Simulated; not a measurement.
Run report: WP₂, Wannier-function calculation

WP₂ (Cmc2₁, 6 atoms in the cell), computed with maximally localised Wannier functions of PBE bands, plane waves, PAW, no spin polarisation.

The structure derives from an entry of the Crystallography Open Database. The geometry comes from this level: r2SCAN. It belongs to a series of runs on one base structure; here: metal d.

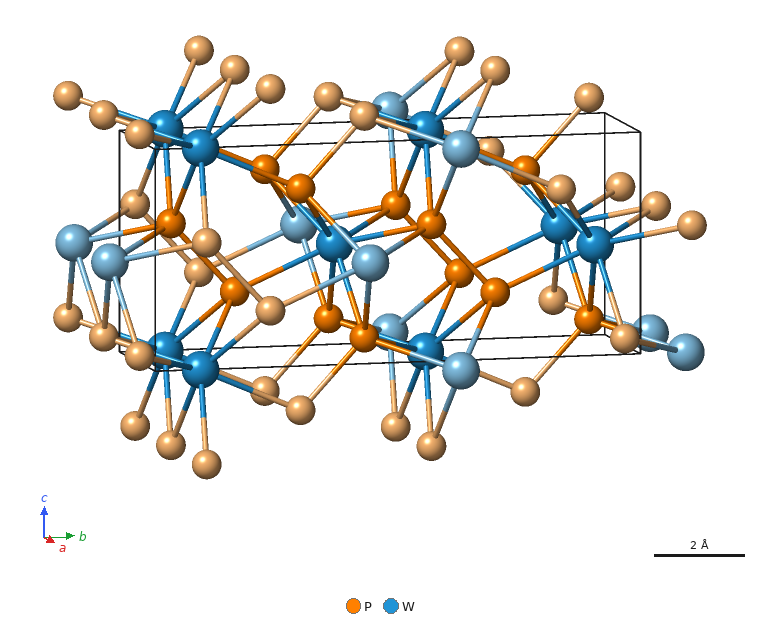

Figure 1. The structure (ball-and-stick view of the cell 2 times as large as that of the calculation, set on its symmetry axes, seen slightly off an axis; neighbours outside the cell are drawn fainter).

**The input**
```yaml
crystal:
  lattice:
    - [1.5924650476, -5.5839576749, 0.0]
    - [1.5924650476, 5.5839576749, 0.0]
    - [0.0, 0.0, 4.9892327232]
  atoms:
    - { symbol: P, position: [0.5691513372, 0.4308486628, 0.1174624782] }
    - { symbol: P, position: [0.4308486628, 0.5691513372, 0.6174624782] }
    - { symbol: P, position: [0.7005940909, 0.2994059091, 0.800432317] }
    - { symbol: P, position: [0.2994059091, 0.7005940909, 0.300432317] }
    - { symbol: W, position: [0.9066489063, 0.0933510937, -0.0008947952] }
    - { symbol: W, position: [0.0933510937, 0.9066489063, 0.4991052048] }
kpoints:
  mp_grid: { grid: [6, 6, 4] }
  band_path:
    path:
      - [[0.0, 0.0, 0.0], [-0.5, 0.5, 0.0], [-0.2703327251953, 0.7296672748047, 0.0]]
      - [[0.2703327251953, 0.2703327251953, 0.0], [0.0, 0.0, 0.0], [0.0, 0.0, 0.5], [0.2703327251953, 0.2703327251953, 0.5]]
      - [[-0.2703327251953, 0.7296672748047, 0.5], [-0.5, 0.5, 0.5], [-0.5, 0.5, 0.0]]
      - [[0.0, 0.0, 0.0], [-2.18146356816e-17, 0.5, 0.0], [-2.18146356816e-17, 0.5, 0.5], [0.0, 0.0, 0.5], [-0.5, 0.5, 0.5]]
    npoints: 10
hamiltonian:
  xc: pbe
scf:
  occupations: { method: fermi_dirac, width: 0.02 }
  n_extra_bands: 6
output:
  forces: false
  stress: false
  eigenvalues: true
  wannier:
    kmesh: [6, 6, 4]
    projections: [{ species: W, l: d, shell: 5 }]
    minimise: true
    write_hr: true
    conv_tol: 1.0e-08
    max_iter: 3000
```

**File wannier.win**
```
! dft wannier90 interface
! projections by site (counted from 0) and shell: 4 5D, 5 5D
! states of the run's bands (counted from 1): combinations of 13-32
! their least projectability: 0.2542
num_bands = 10
num_wann  = 10
num_iter  = 2000
conv_tol = 1e-8
conv_window = 5
guiding_centres = true
write_hr = true

begin unit_cell_cart
Ang
             1.5924650476            -5.5839576749                      0.0
             1.5924650476             5.5839576749                      0.0
                      0.0                      0.0             4.9892327232
end unit_cell_cart

begin atoms_frac
P               0.5691513372             0.4308486628             0.1174624782
P               0.4308486628             0.5691513372             0.6174624782
P               0.7005940909             0.2994059091              0.800432317
P               0.2994059091             0.7005940909              0.300432317
W               0.9066489063             0.0933510937            -0.0008947952
W               0.0933510937             0.9066489063             0.4991052048
end atoms_frac

mp_grid = 6 6 4
```

Hardware: 4 threads of Arm Neoverse V2, 24 GiB of memory available, shared host.

Command:
```bash
dft run input.yaml --threads 4 --pin off --max-ram 5529MiB --backend cpu --events-out ev --progress --plain --runs-dir out
```

**Log**
```
scf.n_extra_bands = 6 over 24 filled bands (N_el = 48.0): the run solves 30 bands
Engine: dft, aarch64-unknown-linux-gnu
Pseudopotentials: kind: paw
Pseudopotential: P, paw, valence charge 5, recommended cutoff 420 eV (normal), P.paw
Pseudopotential: W, paw, valence charge 14, recommended cutoff 420 eV (normal), W.paw
Functional definition: PBE
  parameter kappa = 0.804
  parameter beta = 0.06672455060314922
  exchange = pbe_x(kappa = kappa, mu = beta*pi^2/3)
  correlation = pbe_c(beta = beta)
Crystal: 6 atoms, lattice volume = 88.731 Å³
Basis set: ecut = 420 eV, 1743 PW (Γ)
Bands: 30, of which v1, the nominal top of the filled ones, is band 24 counted from 1 (23 counted from 0)
Symmetry: 4 space group operations
Space group: Cmc21 (ITA 36), of the structure as read, at distance tolerance 4.5e-5 Å
k-points: 39 of 144 (time reversal used)
Non-local potential: P, projectors of the file, l = 0: 2, l = 1: 2, l = 2: 2
Non-local potential: W, projectors of the file, l = 0: 3, l = 1: 2, l = 2: 2, l = 3: 1
PAW form: soft (Blöchl's): semilocal exchange-correlation on the pseudo side does not see the compensation charge
PAW one-centre angular grid: P, 110 points (default); XC on 64 Gauss nodes
PAW one-centre angular grid: W, 590 points (default); XC on 64 Gauss nodes
Initial density: superposition of atomic densities (neutral atoms: chi_scale 0, normalization atom), corrected by the library's trained network
Initial wavefunctions: pseudopotential atomic-orbital guess
Functional: x = pbe(κ = 0.804, μ = 0.2195149727645171), c = pbe(β = 0.06672455060314922)
SCF iter   1: F=—  HF=-23794.754104 eV  |F-HF|=—  |Δ(HF+E_count)|=         —  Δρ=6.71e-3  dr2=3.02e-2  ethr=1.77e-3  ⟨swp⟩=6.8  Hψ=5893  notcnv=0  defer=1
preconditioner: auto → Resta (q_TF=auto, 2.463 Å⁻¹)  ε∞=8.9  [insulator: Δε(μ)=0.071 eV  Ē_g=7.942 eV  σ=0.020 eV  W_gap=0.66  n_scr=22 (ndim 8)  ℏωp=22.3 eV  f_vac=0.000  D(μ)=0.97/eV (n_scr^D=4)  ε∞_Penn≈8.9]
SCF iter   2: F=—  HF=-23794.752992 eV  |F-HF|=—  |Δ(HF+E_count)|=   1.11e-3  Δρ=3.54e-3  dr2=7.19e-3  ethr=6.29e-5  ⟨swp⟩=2.1  Hψ=1728  notcnv=0  defer=56
SCF iter   3: F=—  HF=-23794.753524 eV  |F-HF|=—  |Δ(HF+E_count)|=   5.32e-4  Δρ=4.75e-4  dr2=1.42e-4  ethr=1.50e-5  ⟨swp⟩=2.0  Hψ=1748  notcnv=0  defer=56
SCF iter   4: F=—  HF=-23794.753548 eV  |F-HF|=—  |Δ(HF+E_count)|=   2.44e-5  Δρ=7.75e-5  dr2=4.14e-6  ethr=2.95e-7  ⟨swp⟩=2.0  Hψ=1713  notcnv=0  defer=56
SCF iter   5: F=—  HF=-23794.753553 eV  |F-HF|=—  |Δ(HF+E_count)|=   4.99e-6  Δρ=1.15e-5  dr2=1.09e-7  ethr=8.63e-9  ⟨swp⟩=2.4  Hψ=1697  notcnv=0  defer=56
SCF iter   6: F=-23794.753553 eV  HF=-23794.753553 eV  |F-HF|=1.15e-9  |Δ(HF+E_count)|=   3.41e-8  Δρ=2.17e-6  dr2=4.05e-9  ethr=2.08e-10  ⟨swp⟩=6.5  Hψ=3209  notcnv=0
SCF 1 converged in 6 iterations: F = -23794.753553 eV  dr2 = 4.05e-9
  greatest PAW one-centre occupation: 1.000 electrons in one spin orbital (limit 2), on the W atom at site 5 (counted from 0), in its partial waves of l = 0
```

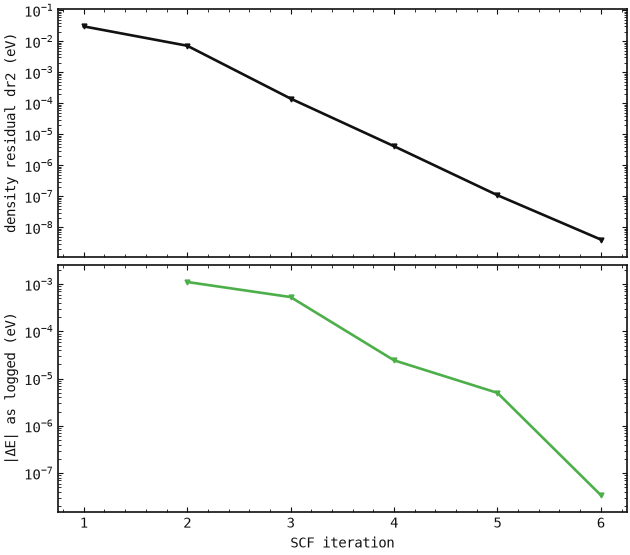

Figure 2. Convergence of the self-consistent field: density residual dr2 and size of the energy change against the SCF iteration. The residual falls at every step.

```
NSCF: frozen V_eff on 114 k-points
NSCF: frozen V_eff on 42 k-points
WARN: eigensolver did not converge in 17 slots of this pass, the one above among them; of largest residual over every band (k=27): 1 band(s) unlocked (lowest unlocked band 29, counted from 0; max residual 5.90e-4 eV among the unlocked bands, 5.90e-4 eV over every band); of lowest unlocked band (k=2): band 28
the Wannier pass solved 42 of the 144 points of its mesh, and has the states at the others by symmetry: states obtained by the crystal's operations at points that were solved too leave a residual of 2.90e-13 eV (read by the count's bands and the next), within 1.11e-5 eV
NSCF: frozen V_eff on 42 k-points
the Wannier pass solved 42 of the 144 points of its mesh, and has the states at the others by symmetry: states obtained by the crystal's operations at points that were solved too leave a residual of 2.81e-13 eV (read by the count's bands and the next), within 1.11e-5 eV
SCF converged after 6 iterations
Free energy (F): -23794.753553 eV
Harris-Foulkes:  -23794.753553 eV  (|F-HF|=1.15e-9)
Internal energy: -23794.752294 eV  (E = F + TS)
E sigma→0 (E₀):  -23794.752924 eV
Entropy (-TS):   -0.001259 eV (-0.210 meV/atom)
Fermi energy:    15.351173 eV
--- Per-component energies (eV) ---
  E_band       = -205.460697
  E_kinetic    = 1196.694049
  E_local      = -2124.348324  (includes V_loc(G=0)·N_el)
  E_nonlocal   = 134.983254
  E_hartree    = 798.893099
  E_xc         = -786.173633
  E_vxc        = -729.322604  (∫ρ·V_xc dr)
  E_paw        = -19402.949861  (= ΣΔE_a)
  E_vpaw       = -281.253779  (= ΣTr[D̂ρ^β])
  E_aug_tail   = -0.000098  (compensation charges beyond the density's cutoff)
  E_ewald      = -3611.850779
  E_smearing   = -0.001259  (= −TS)
  E_closure    = 0.000000  (closes the sum)
  Σ components = -23794.753553   (vs F -23794.753553, Δ=0.00e0)
--- Band table (eV; the first three rows and the last of 39) ---
  k-point 0: bands = ["-58.7426", "-58.7365", "-23.1064", "-23.0890", "-23.0635", "-23.0209", "-22.9576", "-22.9488", "0.0409", "2.7763", "4.9718", "5.6459", "7.8391", "8.7982", "9.8452", "10.5213", "11.2569", "12.6481", "12.7006", "12.7647", "13.0861", "13.7409", "14.1699", "14.3085", "15.5501", "16.5631", "16.6011", "17.2678", "18.0574", "19.3663"]
  k-point 1: bands = ["-58.7417", "-58.7374", "-23.1039", "-23.0916", "-23.0609", "-23.0317", "-22.9523", "-22.9471", "0.4114", "2.5010", "4.8905", "5.0251", "8.0346", "8.3990", "9.5619", "11.5631", "11.8864", "12.0704", "12.2443", "12.9725", "13.8363", "14.0507", "14.1078", "14.8943", "15.8272", "16.5414", "16.7977", "17.7342", "17.8348", "19.0411"]
  k-point 2: bands = ["-58.7395", "-58.7395", "-23.0977", "-23.0977", "-23.0501", "-23.0501", "-22.9466", "-22.9466", "1.4152", "1.4152", "4.9118", "4.9118", "7.5950", "7.5950", "11.4468", "11.4468", "11.8779", "11.8779", "12.5030", "12.5030", "14.1492", "14.1492", "15.0549", "15.0549", "16.2202", "16.2202", "17.1810", "17.1810", "19.0090", "19.0090"]
  k-point 38: bands = ["-58.7395", "-58.7395", "-23.0977", "-23.0977", "-23.0543", "-23.0543", "-22.9426", "-22.9426", "1.9750", "1.9750", "3.4616", "3.4616", "9.6153", "9.6153", "10.8642", "10.8642", "12.1839", "12.1839", "12.1866", "12.1866", "13.5644", "13.5644", "14.1279", "14.1279", "16.2640", "16.2640", "17.9918", "17.9918", "18.2932", "18.2932"]
Wannier search: line search 1 of at most 3000: gauge-dependent spread (as the search counts it) 2.1545799 Å², largest recent change 3.3e-1 Å² and fall left 9.8e-4 Å² against conv_tol 1.0e-8 Å², 0 stops escaped
WARN: [file] 24 periodic images of 24 elements of H(R) lie 4.88e-4 to 1.95e-3 Å beyond their element's nearest image, near the 9.77e-4 Å window within which an element is shared among its images; whether they share it moves the interpolated H(k) by 2.3e-2 eV (Frobenius norm, root mean square over the Brillouin zone); at the model's own mesh points H(k) does not change
```

**File wannier.spreads.toml**
```
omega_i_ang2 = 41.353616340774295
omega_d_ang2 = 0.08088517619094994
omega_od_ang2 = 1.9521415559996758
omega_total_ang2 = 43.38664307296492
least_projectability = 0.25416260275149666
b_vectors_match_mmn = true
n_iter = 20
converged = true
rejected_fitted_steps = 2

[[wannier]]
r = [1.5924650475826456, -4.575530783425828, 0.02730376444308204]
spread = 3.479320754064556

[[wannier]]
r = [1.5924650476193012, 4.57553078341657, 2.5219201260522017]
spread = 3.4793207541179925

[[wannier]]
r = [1.5924650476122288, 4.658919618715935, 2.4391531325099045]
spread = 3.643386319561799

[[wannier]]
r = [1.5924650476055686, -4.658919618672721, -0.055463229123835195]
spread = 3.643386319764243

[[wannier]]
r = [1.5924650476070288, 4.7415096330653, 2.514486334424179]
spread = 4.454836841092703

[[wannier]]
r = [1.5924650475795836, -4.741509633008868, 0.019869972933882235]
spread = 4.454836841254

[[wannier]]
r = [1.5924650475741033, 4.314595478832675, 2.4435075941297852]
spread = 4.890696966119119

[[wannier]]
r = [1.5924650476102753, -4.314595478840592, -0.05110876746352235]
spread = 4.890696966190063

[[wannier]]
r = [1.59246504760815, 4.403650060807882, 2.5201101207505308]
spread = 5.225080655277541

[[wannier]]
r = [1.5924650476401467, -4.403650060850436, 0.02549375895981824]
spread = 5.225080655523737

[[curvature_check]]
after_line_search = 20
omega_tilde_before_ang2 = 2.033026732190626
krylov_steps = 59
lowest_ritz_value_ang2 = 0.021486565792134836
residual_ang2 = 2.2949149829778714e-10
settled = true
outcome = "no-negative-curvature"
```

**Summary**

| quantity | value |
| --- | --- |
| outcome | converged |
| space group (tolerance 0.01 Å) | Cmc2₁ (36) |
| electrons treated | 48 |
| free energy | −23794.7536 eV |
| total spread of the Wannier functions | 43.387 Å² |
| Fermi energy | 15.351 eV |
| band gap | none (metallic) |
| wall time | 9.7 s (CPU time 38 s) |
| peak memory | 0.47 GiB |

**Remarks**

The program warns: the eigensolver left some states unconverged. Spin–orbit coupling is left out, which matters for W.
